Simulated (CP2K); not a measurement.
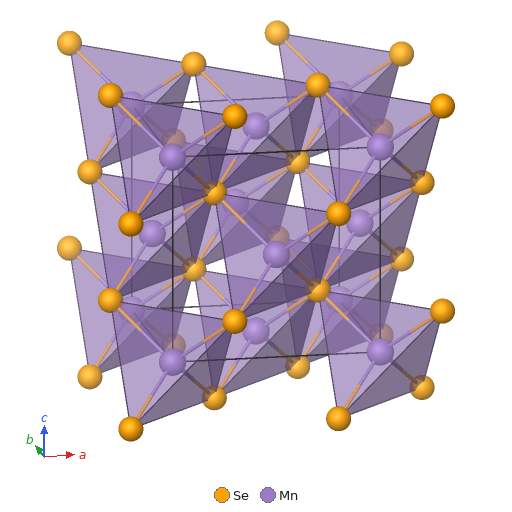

System: MnSe, space group F-43m (No. 216). The picture shows the conventional cell.

The given structure:
```
CELL_PARAMETERS angstrom
4.11536 0.00000 0.00000
2.05768 3.56401 0.00000
2.05768 1.18800 3.36018
ATOMIC_POSITIONS crystal
Se 0.75000 0.75000 0.75000
Mn 0.00000 0.00000 0.00000
```

How it was computed, with CP2K 2026.2: DFT in Gaussian orbitals with a plane-wave density, collinear spins; energies at scaled volumes of the given cell, shape and fractions fixed, counted from the fit's minimum, third-order Birch-Murnaghan fit. Level: PBEsol, collinear spin.

k mesh 8×8×8; occupations Fermi–Dirac; smearing width 0.05 eV; potentials GTH PBE with UZH TZVP basis (short range sets on d metals); density cutoff 6803 eV; program settings ngrids 4, basis sets Se TZVP-MOLOPT-PBE-GTH-q6, basis sets Mn TZVP-MOLOPT-SR-GTH-q15, cutoff ry 500 Ry, rel cutoff ry 60 Ry.

Predict the energy and pressure against volume. The volume takes the values 23.16, 23.66, 24.15, 24.64, 25.14, 25.63, 26.12 Å³/atom.

A third-order Birch–Murnaghan fit gives V0 = 25.21 Å³/atom, B0 = 45.9 GPa and B′ = 3.6. The energy is 27.24 meV/atom at volume 23.16 Å³/atom and 4.48 meV/atom at 26.12 Å³/atom; the lowest computed point is at volume 25.14 Å³/atom (0.05 meV/atom), in a single well. The pressure falls from 4.51 GPa at volume 23.16 Å³/atom to −1.63 GPa at 26.12 Å³/atom, and changes sign near 25.24 Å³/atom.

```tsv
volume (Å³/atom)	energy (meV/atom)	pressure (GPa)
23.16	27.24	4.51
23.66	15.16	3.32
24.15	6.84	2.10
24.64	2.01	1.08
25.14	0.05	0.19
25.63	0.86	-0.72
26.12	4.48	-1.63
```

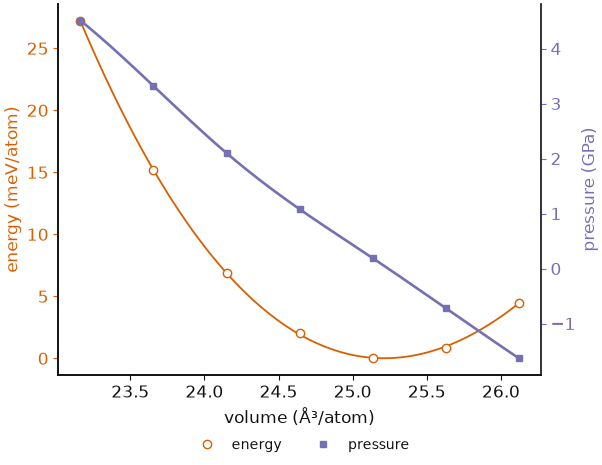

Run time: the PBEsol equation of state behind this (2 atoms in its input) took 4.5 min on one thread of Intel Xeon 6975P-C (Granite Rapids). The host was shared with other jobs, which can slow a run.
